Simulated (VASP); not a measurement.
# Band structure of HfN

HfN in the cubic space group Fm3̄m, with a = 4.504 Å. These bands were taken from a PBE calculation by VASP (9 × 9 × 9 k-points). Zero is the Fermi level.

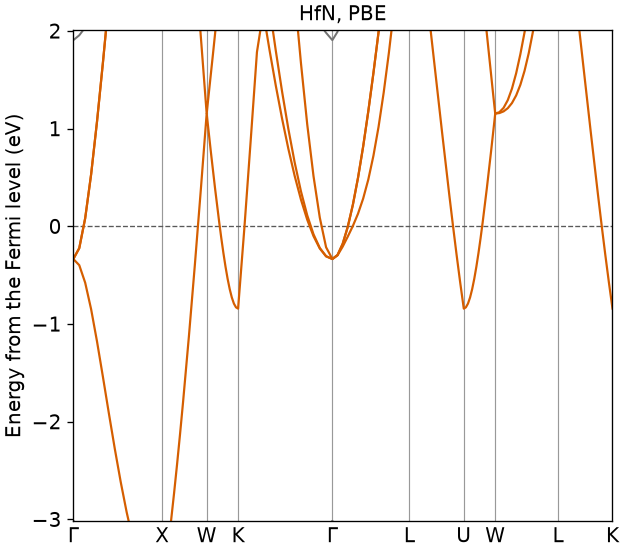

There is no gap: three bands pass through the Fermi level on the path. The lowest of them runs from −3.72 eV between X and Γ (about 13 % of the way from X) to 3.34 eV at L. Another, higher up, runs from −0.33 eV at Γ to 4.70 eV between X and W (about 33 % of the way from X). The run leaves out spin–orbit coupling, which for Hf splits and shifts bands noticeably.

Measured cost: 21 s on 2 MPI ranks of Intel Xeon Platinum 8488C (Sapphire Rapids), shared host (VASP, SCF and bands, PBE+D3(BJ), HfN, 2 atoms, k-mesh 9×9×9, cutoff 520 eV).
